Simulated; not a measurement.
# C2H10AsIn: one molecule under many settings

Aim: run C2H10AsIn under a spread of inputs, and see what each costs and gives.

Program: an electronic-structure code, Gaussian basis. Level of theory: the settings change from run to run. These are calculated values, not measurements.

## Step 1: The molecule

The geometry comes from an earlier relaxation with PBE0-D4 in a triple-zeta def2 set; it is a stationary point, not always the lowest conformer. In takes a core potential in def2 sets; no spin-orbit term is included.

SMILES `[CH3][InH-]([CH3])[AsH3+]`, 14 atoms, charge 0, spin multiplicity 1.

Atoms are counted from 1 here; the program's logs count them from 0.

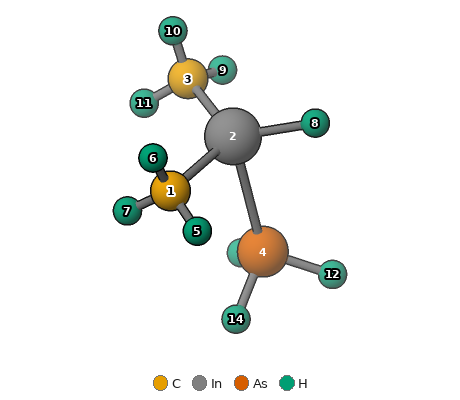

The geometry (carbon amber, indium grey, arsenic orange, hydrogen teal); atoms are numbered from 1 in the order of the file.

Geometry (Å):

```tsv
atom	x (Å)	y (Å)	z (Å)
C1	-1.4807	1.6165	-0.2933
In2	-0.2649	0.3357	0.9677
C3	1.8887	0.6005	0.9860
As4	-0.2254	-1.9370	-0.9456
H5	-2.4464	1.1576	-0.5120
H6	-1.6684	2.5629	0.2201
H7	-0.9735	1.8403	-1.2337
H8	-1.0239	-0.5936	2.2281
H9	2.3977	-0.3035	1.3248
H10	2.1515	1.4097	1.6721
H11	2.2614	0.8668	-0.0050
H12	-0.7173	-3.3158	-0.5679
H13	1.0736	-2.4080	-1.5612
H14	-0.9852	-1.8613	-2.2512
```

## Step 2: LC-wPBE/def2-mTZVPP

This run has relativity set to scalar.

Input file in.yaml:

```yaml
crystal:
  periodic: [false, false, false]
  atoms:
    - {symbol: C, position_ang: [-1.480706, 1.616462, -0.293250]}
    - {symbol: In, position_ang: [-0.264898, 0.335714, 0.967699]}
    - {symbol: C, position_ang: [1.888667, 0.600548, 0.985966]}
    - {symbol: As, position_ang: [-0.225351, -1.936988, -0.945630]}
    - {symbol: H, position_ang: [-2.446420, 1.157566, -0.512043]}
    - {symbol: H, position_ang: [-1.668424, 2.562877, 0.220115]}
    - {symbol: H, position_ang: [-0.973522, 1.840260, -1.233693]}
    - {symbol: H, position_ang: [-1.023883, -0.593644, 2.228150]}
    - {symbol: H, position_ang: [2.397669, -0.303478, 1.324767]}
    - {symbol: H, position_ang: [2.151524, 1.409682, 1.672075]}
    - {symbol: H, position_ang: [2.261381, 0.866849, -0.004975]}
    - {symbol: H, position_ang: [-0.717263, -3.315754, -0.567864]}
    - {symbol: H, position_ang: [1.073569, -2.407953, -1.561202]}
    - {symbol: H, position_ang: [-0.985242, -1.861342, -2.251213]}
basis:
  gaussian: {orbitals: def2-mTZVPP}
hamiltonian: {xc: {name: LC-wPBE}, pseudopotentials: {relativity: scalar}}
```

The run is started by

```bash
$ dft run in.yaml --threads 4 --pin off --events-out ev --progress --plain --max-ram 11315MiB
```

What it wrote:

```text
Functional definition: LC-wPBE
  name "LC-wPBE"
  cite "Vydrov & Scuseria, J. Chem. Phys. 125, 234109 (2006) doi:10.1063/1.2409292"
  cite "Heyd & Scuseria, J. Chem. Phys. 120, 7274 (2004) doi:10.1063/1.1668634"
  cite "Ernzerhof & Perdew, J. Chem. Phys. 109, 3313 (1998) doi:10.1063/1.476928"
  cite "Perdew, Burke & Ernzerhof, Phys. Rev. Lett. 77, 3865 (1996) doi:10.1103/PhysRevLett.77.3865"
  parent pbe
  parameter omega = 0.4/bohr
  exchange = pbe_x_sr(omega) + exact_x_lr(omega)
  correlation = pbe_c
1670 factors; their error is unknown
548 factors; integrals over basis functions are off by at most 2.1e-5 eV
mean field evaluation 1: about -68768.5857 eV, gradient 4.9e1 eV
mean field evaluation 2: about -68770.9883 eV, gradient 3.7e1 eV
mean field evaluation 4: about -68773.8257 eV, gradient 1.4e0 eV
mean field evaluation 8: about -68773.8144 eV, gradient 2.2e-1 eV
mean field evaluation 16: about -68773.8145 eV, gradient 3.3e-5 eV
mean field -68773.81451792 eV, -2527.3910669679 hartree, gradient 3.3e-5 eV, S^2 0.000000; 0 other end points of the search recorded, 0 dependent functions left out
reference -68773.81451793 eV, -2527.3910669683 hartree; 38, 38 occupied and 122, 122 virtual orbitals, 1670 factors
Total energy: -68773.81451793 eV, -2527.3910669683 hartree
Relativity: scalar
```

Run time: 2.4 s. Hardware: 4 threads of Intel Xeon Platinum 8259CL at 2.50GHz, shared host.

## Step 3: RPBE/def2-mTZVP

Set apart from the defaults: D3(BJ) dispersion, relativity set to none.

Edit in.yaml of step 2 so:

```diff
@@ -18,3 +18,4 @@
 basis:
-  gaussian: {orbitals: def2-mTZVPP}
-hamiltonian: {xc: {name: LC-wPBE}, pseudopotentials: {relativity: scalar}}
+  gaussian: {orbitals: def2-mTZVP}
+hamiltonian: {xc: {name: RPBE}, dispersion: d3bj, pseudopotentials: {relativity: none}}
+output: {forces: true}
```

The command is unchanged.

What it wrote, cut to the lines that bear on the results:

```text
Functional definition: RPBE
  name "RPBE"
  cite "Hammer, Hansen & Nørskov, Phys. Rev. B 59, 7413 (1999) doi:10.1103/PhysRevB.59.7413"
  cite "Perdew, Burke & Ernzerhof, Phys. Rev. Lett. 77, 3865 (1996) doi:10.1103/PhysRevLett.77.3865"
[...]
1530 factors; their error is unknown
[...]
mean field -68250.68964807 eV, -2508.1665825874 hartree, gradient 3.4e-5 eV, S^2 0.000000; 0 other end points of the search recorded, 0 dependent functions left out
[...]
reference -68250.68971345 eV, -2508.1665849904 hartree; 38, 38 occupied and 102, 102 virtual orbitals, 1530 factors
Total energy: -68252.45726323 eV, -2508.2315412466 hartree
Atom 0 at    -1.480706     1.616462    -0.293250 Å, force    -0.009405    -0.020411    -0.006890 eV/Å
Atom 1 at    -0.264898     0.335714     0.967699 Å, force     0.030959    -0.168349    -0.215923 eV/Å
[...]
Atom 4 at    -2.446420     1.157566    -0.512043 Å, force    -0.207154    -0.097691    -0.051687 eV/Å
Atom 5 at    -1.668424     2.562877     0.220115 Å, force    -0.042723     0.206487     0.110532 eV/Å
Atom 6 at    -0.973522     1.840260    -1.233693 Å, force     0.110795     0.043599    -0.203367 eV/Å
Atom 7 at    -1.023883    -0.593644     2.228150 Å, force    -0.129746    -0.167337     0.207661 eV/Å
Atom 8 at     2.397669    -0.303478     1.324767 Å, force     0.112250    -0.193127     0.068962 eV/Å
Atom 9 at     2.151524     1.409682     1.672075 Å, force     0.059305     0.174765     0.148926 eV/Å
Atom 10 at     2.261381     0.866849    -0.004975 Å, force     0.077137     0.053714    -0.215007 eV/Å
Atom 11 at    -0.717263    -3.315754    -0.567864 Å, force    -0.091859    -0.304237     0.031584 eV/Å
Atom 12 at     1.073569    -2.407953    -1.561202 Å, force     0.247015    -0.127889    -0.151788 eV/Å
Atom 13 at    -0.985242    -1.861342    -2.251213 Å, force    -0.143706    -0.026680    -0.282110 eV/Å
Dipole moment:     0.049875    -0.365677    -0.422222 e Å
```

Wall time 1.9 s (4 threads of Intel Xeon Platinum 8259CL at 2.50GHz, shared host).

Largest force 0.860 eV/Å, dipole 2.69 D.

## Step 4: PBE/def2-SVP

Options: D3(BJ) with three-body dispersion.

Edit in.yaml of step 3 so:

```diff
@@ -18,4 +18,3 @@
 basis:
-  gaussian: {orbitals: def2-mTZVP}
-hamiltonian: {xc: {name: RPBE}, dispersion: d3bj, pseudopotentials: {relativity: none}}
-output: {forces: true}
+  gaussian: {orbitals: def2-SVP}
+hamiltonian: {xc: {name: PBE}, dispersion: d3bjatm}
```

Launched as before.

What it wrote:

```text
Functional definition: PBE
  name "PBE"
  cite "Perdew, Burke & Ernzerhof, Phys. Rev. Lett. 77, 3865 (1996) doi:10.1103/PhysRevLett.77.3865"
  parent pbe
  parameter kappa = 0.804
  parameter beta = 0.06672455060314922
  exchange = pbe_x(kappa = kappa, mu = beta*pi^2/3)
  correlation = pbe_c(beta = beta)
1575 factors; their error is unknown
mean field evaluation 1: about -68212.9648 eV, gradient 8.0e1 eV
mean field evaluation 2: about -68171.6093 eV, gradient 1.3e2 eV
mean field evaluation 4: about -68229.1546 eV, gradient 9.8e0 eV
mean field evaluation 8: about -68229.4267 eV, gradient 1.4e-1 eV
mean field evaluation 16: about -68229.3670 eV, gradient 3.8e-4 eV
mean field -68229.36702735 eV, -2507.3829907290 hartree, gradient 2.6e-5 eV, S^2 0.000000; 0 other end points of the search recorded, 0 dependent functions left out
reference -68229.36707699 eV, -2507.3829925533 hartree; 38, 38 occupied and 98, 98 virtual orbitals, 1575 factors
Total energy: -68229.64888219 eV, -2507.3933487034 hartree
```

Run time: 1.2 s. Hardware: 4 threads of Intel Xeon Platinum 8259CL at 2.50GHz, shared host.

## Step 5: PBE-QIDH/ANO-RCC-VTZP

Edit in.yaml of step 4 so:

```diff
@@ -18,3 +18,4 @@
 basis:
-  gaussian: {orbitals: def2-SVP}
-hamiltonian: {xc: {name: PBE}, dispersion: d3bjatm}
+  gaussian: {orbitals: ANO-RCC-VTZP}
+hamiltonian: {xc: {name: PBE-QIDH}}
+output: {forces: true}
```

Launched as before.

What it wrote, cut to the lines that bear on the results:

```text
Functional definition: PBE-QIDH
  name "PBE-QIDH"
  cite "Brémond, Sancho-García, Pérez-Jiménez & Adamo, J. Chem. Phys. 141, 031101 (2014) doi:10.1063/1.4890314"
  cite "Perdew, Burke & Ernzerhof, Phys. Rev. Lett. 77, 3865 (1996) doi:10.1103/PhysRevLett.77.3865"
[...]
1981 factors; integrals over basis functions are off by at most 1.1e-3 eV
[...]
mean field -223728.79921420 eV, -8221.8817222949 hartree, gradient 7.1e-6 eV, S^2 0.000000; 0 other end points of the search recorded, 0 dependent functions left out
29 core orbitals not correlated: weight in the atoms' cores, before any rotation towards them, 1.000 or more for the frozen orbitals, at most 0.000 for the correlated occupied ones
reference -223728.79924169 eV, -8221.8817233052 hartree; 23, 23 occupied and 259, 259 virtual orbitals, 1981 factors
second order -33.69266274 eV of doubles, -0.00000000 eV of singles
[...]
Atom 4 at    -2.446420     1.157566    -0.512043 Å, force     0.153501     0.071060     0.034333 eV/Å
Atom 5 at    -1.668424     2.562877     0.220115 Å, force     0.028804    -0.148725    -0.081419 eV/Å
Atom 6 at    -0.973522     1.840260    -1.233693 Å, force    -0.079690    -0.038193     0.150909 eV/Å
Atom 7 at    -1.023883    -0.593644     2.228150 Å, force     0.080660     0.097549    -0.135842 eV/Å
Atom 8 at     2.397669    -0.303478     1.324767 Å, force    -0.081929     0.142864    -0.054734 eV/Å
Atom 9 at     2.151524     1.409682     1.672075 Å, force    -0.040433    -0.128221    -0.108700 eV/Å
Atom 10 at     2.261381     0.866849    -0.004975 Å, force    -0.062259    -0.044177     0.158597 eV/Å
Atom 11 at    -0.717263    -3.315754    -0.567864 Å, force     0.109235     0.305932    -0.086378 eV/Å
Atom 12 at     1.073569    -2.407953    -1.561202 Å, force    -0.289063     0.102562     0.135399 eV/Å
Atom 13 at    -0.985242    -1.861342    -2.251213 Å, force     0.167341    -0.021120     0.289046 eV/Å
Dipole moment:     0.041855    -0.387547    -0.418657 e Å
```

It took 80 s on 4 threads of Intel Xeon Platinum 8259CL at 2.50GHz, shared host; peak memory 2 GiB.

Largest force 0.479 eV/Å, dipole 2.75 D.

## Step 6: B2PLYP/def2-TZVP

Set apart from the defaults: the search for lower states set to light.

Edit in.yaml of step 5 so:

```diff
@@ -18,4 +18,5 @@
 basis:
-  gaussian: {orbitals: ANO-RCC-VTZP}
-hamiltonian: {xc: {name: PBE-QIDH}}
+  gaussian: {orbitals: def2-TZVP}
+hamiltonian: {xc: {name: B2PLYP}}
+scf: {lower_state_search: light}
 output: {forces: true}
```

Launched as before.

What it wrote, cut to the lines that bear on the results:

```text
Functional definition: B2PLYP
  name "B2PLYP"
  cite "Grimme, J. Chem. Phys. 124, 034108 (2006) doi:10.1063/1.2148954"
  cite "Becke, Phys. Rev. A 38, 3098 (1988) doi:10.1103/PhysRevA.38.3098"
  cite "Lee, Yang & Parr, Phys. Rev. B 37, 785 (1988) doi:10.1103/PhysRevB.37.785"
[...]
1699 factors; integrals over basis functions are off by at most 1.2e-3 eV
[...]
mean field -68225.58161593 eV, -2507.2438794252 hartree, gradient 4.3e-6 eV, S^2 0.000000; 0 other end points of the search recorded, 0 dependent functions left out
15 core orbitals not correlated: weight in the atoms' cores, before any rotation towards them, 1.000 or more for the frozen orbitals, at most 0.000 for the correlated occupied ones
reference -68225.58184086 eV, -2507.2438876913 hartree; 23, 23 occupied and 182, 182 virtual orbitals, 1699 factors
second order -30.61771587 eV of doubles, -0.00000000 eV of singles
[...]
Atom 4 at    -2.446420     1.157566    -0.512043 Å, force     0.046680     0.028512     0.006848 eV/Å
Atom 5 at    -1.668424     2.562877     0.220115 Å, force     0.004427    -0.044476    -0.031946 eV/Å
Atom 6 at    -0.973522     1.840260    -1.233693 Å, force    -0.030020    -0.009044     0.047019 eV/Å
Atom 7 at    -1.023883    -0.593644     2.228150 Å, force     0.008049     0.019797    -0.006557 eV/Å
Atom 8 at     2.397669    -0.303478     1.324767 Å, force    -0.019651     0.049208    -0.018307 eV/Å
Atom 9 at     2.151524     1.409682     1.672075 Å, force    -0.004869    -0.042188    -0.036314 eV/Å
Atom 10 at     2.261381     0.866849    -0.004975 Å, force    -0.014924    -0.014018     0.053859 eV/Å
Atom 11 at    -0.717263    -3.315754    -0.567864 Å, force     0.018946     0.057157    -0.013619 eV/Å
Atom 12 at     1.073569    -2.407953    -1.561202 Å, force    -0.052090     0.021903     0.026308 eV/Å
Atom 13 at    -0.985242    -1.861342    -2.251213 Å, force     0.029097    -0.002197     0.054234 eV/Å
Dipole moment:     0.043331    -0.391485    -0.425685 e Å
```

It took 15 s on 4 threads of Intel Xeon Platinum 8259CL at 2.50GHz, shared host; peak memory 0.81 GiB.

Largest force 0.210 eV/Å, dipole 2.79 D.

[end of part 1 of 2]
